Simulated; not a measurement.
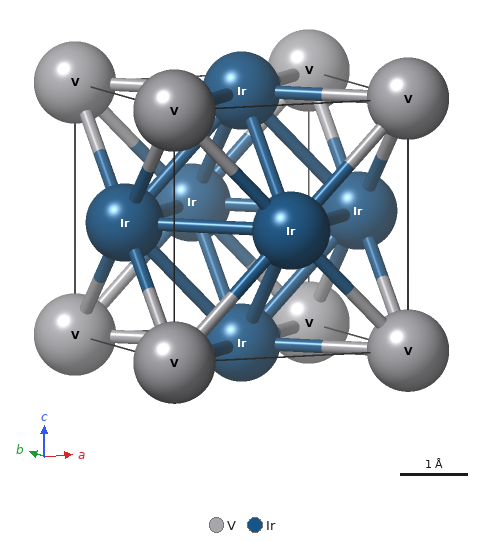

Figure 1. The input geometry (ball-and-stick view of the cell of the calculation, seen slightly off an axis). An atom can appear more than once, as a periodic image. Near neighbours in the periodic cell (some may lie outside the picture): V has 12 Ir at 2.70 Å; Ir has 8 Ir at 2.70 Å and 4 V at 2.70 Å.

## Run report: VIr3, single-point calculation

- system: VIr3 (Pm-3m, 4 atoms in the cell)
- method: DFT PBE, scalar-relativistic, plane waves, PAW, spin-polarised

The structure derives from an entry of the Crystallography Open Database.

The program's output
```
Engine: dft, x86_64-unknown-linux-gnu
Pseudopotentials: kind: paw
Pseudopotential: V, paw, valence charge 13, recommended cutoff 420 eV (normal), V.paw
Pseudopotential: Ir, paw, valence charge 17, recommended cutoff 420 eV (normal), Ir.paw
Functional definition: PBE
  parameter kappa = 0.804
  parameter beta = 0.06672455060314922
  exchange = pbe_x(kappa = kappa, mu = beta*pi^2/3)
  correlation = pbe_c(beta = beta)
Crystal: 4 atoms, lattice volume = 55.393 Å³
Basis set: ecut = 420 eV, 1045 PW (Γ), exchange–correlation on 54×54×54 points (8 copies of the dense FFT grid, shifted against one another)
Bands: 39, of which v1, the nominal top of the filled ones, is band 32 counted from 1 (31 counted from 0)
Symmetry: 48 space group operations
Space group: Pm-3m (ITA 221), of the structure as read, at distance tolerance 3.8e-5 Å
Magnetic group: BNS 221.92 (UNI 1594), of the structure as read, at distance tolerance 3.8e-5 Å
k-points: 56 of 1000
Non-local potential: V, projectors of the file, l = 0: 3, l = 1: 2, l = 2: 3, l = 3: 1
Non-local potential: Ir, projectors of the file, l = 0: 3, l = 1: 2, l = 2: 2, l = 3: 1
PAW form: soft (Blöchl's): semilocal exchange-correlation on the pseudo side does not see the compensation charge
PAW one-centre angular grid: V, 590 points (default); XC on 64 Gauss nodes
PAW one-centre angular grid: Ir, 590 points (default); XC on 64 Gauss nodes
Initial density: superposition of atomic densities (chi_scale 0.1, normalization cell, long waves kept (reshape's long-wave potential 0.00 eV rms))
Starting moments: Σ|m| = 1 μB on 1 of 4 sites
Initial wavefunctions: pseudopotential atomic-orbital guess
Functional: x = pbe(κ = 0.804, μ = 0.2195149727645171), c = pbe(β = 0.06672455060314922)
SCF iter   1: F=—  HF=-38721.280077 eV  |F-HF|=—  |Δ(HF+E_count)|=         —  Δρ=5.16e-2 (↑5.16e-2 ↓4.30e-2)  dr2=2.87e0  dr2_m=4.82e-1  M=0.073 μB ∫|m|=0.236 μB  β_m=0.30  ethr=3.10e-3  ⟨swp⟩=4.7  Hψ=13354  notcnv=0
Mixer restart at iter 1: flushing history
preconditioner: auto → Kerker (q_TF=auto, 2.795 Å⁻¹)  [metal: Δε(μ)=0.009 eV  Ē_g=5.920 eV  σ=0.050 eV  W_gap=0.11  n_scr=18 (ndim 8)  ℏωp=28.2 eV  f_vac=0.000  D(μ)=2.40/eV (n_scr^D=18)]
spin=Collinear: Kerker preconditioning applied to the charge; magnetization (m = ρ↑ − ρ↓) channel mixes plain (no charge-response kernel on spin).
SCF iter   2: F=—  HF=-38720.626324 eV  |F-HF|=—  |Δ(HF+E_count)|=   6.54e-1  Δρ=3.40e-2 (↑3.40e-2 ↓3.24e-2)  dr2=1.51e0  dr2_m=2.44e-1  M=0.062 μB ∫|m|=0.225 μB  β_m=0.63  ethr=3.10e-3  ⟨swp⟩=2.0  Hψ=5895  notcnv=0  defer=150
SCF iter   3: F=—  HF=-38720.288578 eV  |F-HF|=—  |Δ(HF+E_count)|=   3.38e-1  Δρ=6.17e-3 (↑6.17e-3 ↓5.77e-3)  dr2=6.08e-2  dr2_m=7.13e-3  M=0.024 μB ∫|m|=0.106 μB  β_m=0.69  ethr=2.35e-3  ⟨swp⟩=2.1  Hψ=6871  notcnv=0  defer=149
SCF iter   4: F=—  HF=-38720.271598 eV  |F-HF|=—  |Δ(HF+E_count)|=   1.70e-2  Δρ=2.70e-3 (↑2.70e-3 ↓2.12e-3)  dr2=1.04e-2  dr2_m=1.11e-3  M=0.012 μB ∫|m|=0.059 μB  β_m=0.84  ethr=9.50e-5  ⟨swp⟩=3.0  Hψ=7893  notcnv=0  defer=152
SCF iter   5: F=—  HF=-38720.273672 eV  |F-HF|=—  |Δ(HF+E_count)|=   2.07e-3  Δρ=1.96e-3 (↑1.96e-3 ↓1.01e-3)  dr2=5.94e-3  dr2_m=1.28e-4  M=0.003 μB ∫|m|=0.020 μB  β_m=0.92  ethr=1.62e-5  ⟨swp⟩=2.0  Hψ=6779  notcnv=0  defer=156
SCF iter   6: F=—  HF=-38720.274142 eV  |F-HF|=—  |Δ(HF+E_count)|=   4.70e-4  Δρ=7.83e-4 (↑2.20e-4 ↓7.83e-4)  dr2=5.17e-4  dr2_m=6.06e-5  M=0.002 μB ∫|m|=0.012 μB  β_m=0.96  ethr=9.28e-6  ⟨swp⟩=2.0  Hψ=8236  notcnv=0  defer=155
SCF iter   7: F=—  HF=-38720.274356 eV  |F-HF|=—  |Δ(HF+E_count)|=   2.14e-4  Δρ=3.85e-4 (↑1.58e-4 ↓3.85e-4)  dr2=2.25e-4  dr2_m=7.19e-6  M=0.001 μB ∫|m|=0.004 μB  β_m=0.98  ethr=8.07e-7  ⟨swp⟩=1.8  Hψ=5054  notcnv=0  defer=155
SCF iter   8: F=—  HF=-38720.274370 eV  |F-HF|=—  |Δ(HF+E_count)|=   1.41e-5  Δρ=4.68e-5 (↑4.68e-5 ↓3.27e-5)  dr2=7.45e-7  dr2_m=6.96e-7  M=0.000 μB ∫|m|=0.001 μB  β_m=0.99  ethr=3.51e-7  ⟨swp⟩=2.0  Hψ=5823  notcnv=0  defer=155
SCF iter   9: F=—  HF=-38720.274373 eV  |F-HF|=—  |Δ(HF+E_count)|=   2.40e-6  Δρ=1.41e-5 (↑1.41e-5 ↓1.18e-5)  dr2=5.05e-7  dr2_m=1.05e-9  M=0.000 μB ∫|m|=0.000 μB  β_m=1.00  ethr=1.16e-9  ⟨swp⟩=2.0  Hψ=6468  notcnv=0  defer=155
SCF iter  10: F=—  HF=-38720.274373 eV  |F-HF|=—  |Δ(HF+E_count)|=   4.37e-8  Δρ=2.15e-6 (↑1.11e-6 ↓2.15e-6)  dr2=1.55e-9  dr2_m=1.15e-9  M=0.000 μB ∫|m|=0.000 μB  β_m=1.00  ethr=7.90e-10  ⟨swp⟩=2.0  Hψ=5271  notcnv=0  defer=155
SCF iter  11: F=—  HF=-38720.274373 eV  |F-HF|=—  |Δ(HF+E_count)|=  5.82e-11  Δρ=4.83e-7 (↑4.83e-7 ↓3.62e-7)  dr2=6.00e-10  dr2_m=2.46e-12  M=0.000 μB ∫|m|=0.000 μB  β_m=1.00  ethr=2.42e-12  ⟨swp⟩=2.0  Hψ=7594  notcnv=0  defer=155
SCF iter  12: F=-38720.274373 eV  HF=-38720.274373 eV  |F-HF|=8.95e-10  |Δ(HF+E_count)|=  6.55e-11  Δρ=5.32e-7 (↑5.32e-7 ↓4.77e-7)  dr2=9.48e-10  dr2_m=3.95e-13  M=0.000 μB ∫|m|=0.000 μB  ethr=1.00e-12  ⟨swp⟩=5.8  Hψ=11420  notcnv=0
SCF 1 converged in 12 iterations: F = -38720.274373 eV  dr2 = 9.48e-10
  greatest PAW one-centre occupation: 1.000 electrons in one spin orbital (limit 2), on the Ir atom at site 3 (counted from 0), in its partial waves of l = 0
```

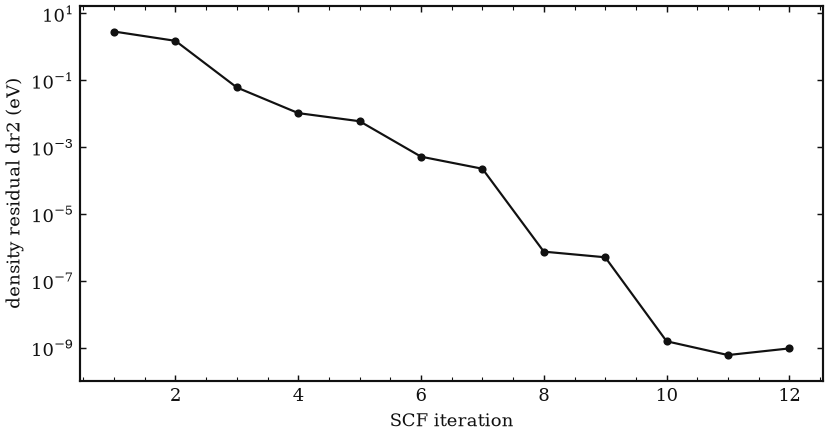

Figure 2. Convergence of the self-consistent field: density residual dr2 against the SCF iteration. The residual falls almost steadily, with no more than small rises.

```
WARN: the starting moments were not kept: the SCF closed with an absolute magnetisation of 2.2e-6 μB, where they sum to 1 μB in size (1 site). That is at most 0.1 of that sum. Measured as dr2_m measures the in/out step, that magnetisation stands 1.6e-12 eV from none, at or under the dr2_threshold of 1.0e-7 eV: it is no larger than a step whose dr2_m would equal this threshold. The system may hold no moment; this SCF shows only that its start led to no more than that. To try another start: raise the starting moments (crystal.atoms[].spin, magnetization.per_species, magnetization.initial_magnetization, or on a non-collinear deck that types none of these the spinor_matrix: blocks that start its atoms; where the total moment is fixed, keep their sum and leave initial_magnetization as it is; typed ones take the place of any that the run laid by itself, positive ones on a crystal's lanthanoids without a Hubbard term where scf.initial_density.shell_occupations: [] is typed) or, if the notice of its spin-set hold's release reads "site moments contracting" or "site moments show no strong build", lengthen the hold (scf.mixing.spin_hold: { on: { confirm: 4 } }). Each may lead to a state that holds a moment. A second SCF, from the converged charge density, with the starting moments and any scf.initial_density.shell_occupations laid on it anew, would have followed, and was not run: the deck does not ask for one (magnetization.retry_lost_moments is false, the default). To let it run, set magnetization.retry_lost_moments: true and run the deck again, where that key's refused combinations let it; where memory then withholds it, that run's warning says so.
SCF converged after 12 iterations
Magnetization: 0.0000 μB (32.0000 up, 32.0000 down)
Absolute magnetization: 0.0000 μB (∫|ρ↑−ρ↓|, with the PAW one-centre terms)
Spin contamination: 0.0000 ħ² per cell (⟨S²⟩ above its minimum at these occupations)
Per-site moments (μB) at R_I (Å): [(1.302948880042776e-6, 1.1118901696158103), (-2.718122906745528e-7, 1.1118901696158103), (-2.7181229046250396e-7, 1.1118901696158103), (-2.7181229061423605e-7, 1.1118901696158103)]
Free energy (F): -38720.274373 eV
Harris-Foulkes:  -38720.274373 eV  (|F-HF|=8.95e-10)
Internal energy: -38720.272093 eV  (E = F + TS)
E sigma→0 (E₀):  -38720.273233 eV
Entropy (-TS):   -0.002280 eV (-0.570 meV/atom)
Fermi energy:    23.817011 eV
--- Per-component energies (eV) ---
  E_band       = -402.739071
  E_kinetic    = 2205.753162
  E_local      = -4100.156500  (includes V_loc(G=0)·N_el)
  E_nonlocal   = 169.781202
  E_hartree    = 1640.658429
  E_xc         = -936.294529
  E_vxc        = -1068.287523  (∫ρ·V_xc dr)
  E_paw        = -28781.534931  (= ΣΔE_a)
  E_vpaw       = -891.146717  (= ΣTr[D̂ρ^β])
  E_aug_tail   = 0.000432  (compensation charges beyond the density's cutoff)
  E_ewald      = -8918.479358
  E_smearing   = -0.002280  (= −TS)
  E_closure    = 0.000000  (closes the sum)
  Σ components = -38720.274373   (vs F -38720.274373, Δ=0.00e0)
--- Forces (eV/Å), atoms counted from 1 ---
  atom   1  V     -0.00000000     0.00000000    -0.00000000
  atom   2  Ir     0.00000000    -0.00000000    -0.00000000
  atom   3  Ir     0.00000000    -0.00000000    -0.00000000
  atom   4  Ir     0.00000000     0.00000000     0.00000000
  max |Σ_I F_I| component: 8.76e-29 eV/Å
--- Stress (GPa, compression-positive) ---
        5.790330       0.000000       0.000000
        0.000000       5.790330       0.000000
        0.000000       0.000000       5.790330
  P = ⅓ Tr σ = 5.7903 GPa (57.903 kbar)
--- Band table (eV; the first three rows and the last of 112) ---
  k-point 0 ↑: bands = ["-68.7302", "-68.6573", "-68.6573", "-41.0794", "-25.8795", "-25.8795", "-25.8795", "-25.5135", "-25.5135", "-25.5135", "-25.3097", "-25.3097", "-25.3097", "-14.8953", "-14.8953", "-14.8953", "13.5830", "16.3750", "17.0043", "17.0043", "17.3057", "17.3057", "17.3057", "21.0208", "21.0208", "21.0208", "23.4376", "23.4376", "25.1154", "25.6042", "25.6042", "25.7512", "25.7512", "25.7512", "26.0714", "26.0714", "26.0714", "26.1094", "26.1094"]
  k-point 1 ↑: bands = ["-68.7286", "-68.6589", "-68.6573", "-41.0795", "-25.8716", "-25.8716", "-25.8664", "-25.5159", "-25.5159", "-25.5143", "-25.3245", "-25.3155", "-25.3155", "-14.8978", "-14.8960", "-14.8960", "13.7285", "16.4751", "17.0586", "17.1302", "17.3622", "17.4023", "17.4023", "20.9162", "21.0774", "21.0774", "23.2961", "23.4703", "24.5579", "24.5579", "24.9442", "25.3808", "25.5324", "25.5712", "25.7517", "25.7802", "25.7802", "26.1097", "27.4572"]
  k-point 2 ↑: bands = ["-68.7241", "-68.6634", "-68.6573", "-41.0796", "-25.8493", "-25.8493", "-25.8281", "-25.5236", "-25.5236", "-25.5164", "-25.3671", "-25.3309", "-25.3309", "-14.9044", "-14.8978", "-14.8978", "14.1513", "16.7554", "17.2010", "17.4933", "17.5256", "17.6892", "17.6892", "20.6302", "21.2264", "21.2264", "22.8900", "23.2717", "23.2717", "23.5566", "24.1490", "24.4268", "25.1156", "25.2685", "25.2685", "25.3697", "25.7531", "26.1104", "28.9423"]
  k-point 55 ↓: bands = ["-68.6813", "-68.6813", "-68.6813", "-41.0782", "-26.0747", "-25.8159", "-25.8159", "-25.8159", "-25.3437", "-25.3437", "-25.3181", "-25.3181", "-25.3181", "-14.9001", "-14.9001", "-14.9001", "16.5335", "16.5335", "16.5335", "16.9151", "20.0894", "20.0894", "20.0894", "20.9094", "20.9094", "20.9094", "21.6224", "21.6224", "23.4381", "23.5814", "23.5814", "23.5814", "25.1473", "25.1473", "25.1473", "25.6151", "25.6151", "25.6151", "25.6631"]
--- Löwdin populations: 4 sites ---
  site symbol       q [e]    m [muB]
     0      V     12.7629     0.0000
     1     Ir     16.8281    -0.0000
     2     Ir     16.8281    -0.0000
     3     Ir     16.8281    -0.0000
  spilling = 0.011765 (of n_electrons = 64.000000)
```

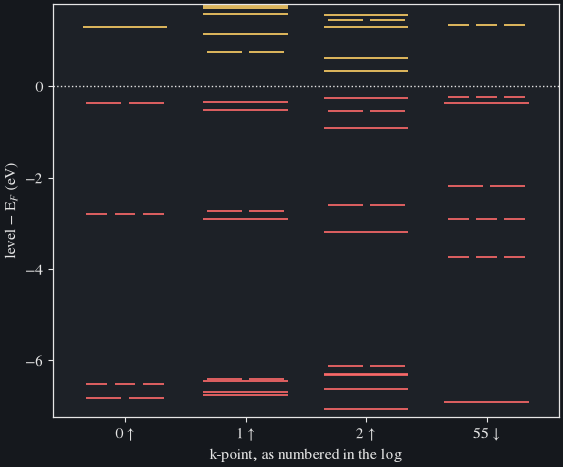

Figure 3. Kohn–Sham levels near the Fermi level (dotted) at the few k-points that the log prints; levels within 0.02 eV of each other stand side by side. The system is metallic on the full mesh.

This output came from the following input.

The input
```yaml
crystal:
  lattice:
    - [3.8120003824, 0.0, 0.0]
    - [0.0, 3.8120003824, 0.0]
    - [0.0, 0.0, 3.8120003824]
  atoms:
    - { symbol: V, position: [0.0, 0.0, 0.0], spin: 1.0 }
    - { symbol: Ir, position: [0.0, 0.5, 0.5] }
    - { symbol: Ir, position: [0.5, 0.0, 0.5] }
    - { symbol: Ir, position: [0.5, 0.5, 0.0] }
basis:
  ecutwfc: 420
  ecutrho_ratio: 4
kpoints:
  mp_grid: { grid: [10, 10, 10] }
hamiltonian:
  xc: pbe
scf:
  occupations: { method: gaussian, width: 0.05 }
output:
  forces: true
  stress: true
  eigenvalues: true
  populations: true
magnetization:
  spin_polarized: true
```

Launched with:
```bash
dft run input.yaml --threads 4 --pin off --max-ram 9216MiB --backend cpu --events-out ev --progress --plain --runs-dir out
```

Results in brief

| quantity | value |
| --- | --- |
| outcome | converged |
| space group (tolerance 0.01 Å) | Pm-3m (221) |
| electrons treated | 64 |
| free energy | −38720.2744 eV |
| Fermi energy | 23.817 eV |
| gap on the k-point mesh | none (metallic) |
| net moment of the cell | 0.00 μB |
| integrated absolute moment | 0.00 μB |
| pressure | 5.79 GPa |
| largest force (length of the vector) | under 0.001 eV/Å |
| hardware | 4 threads of AMD EPYC (Zen 3), 32 GiB of memory available, shared host |
| wall time | 8.8 s (CPU time 31 s) |
| peak memory | 0.53 GiB |

Remarks

The program warns: some starting moments were not kept. Spin–orbit coupling is left out, which matters for Ir. The cell is under a pressure of 5.8 GPa at this level, so it is not at its equilibrium volume.
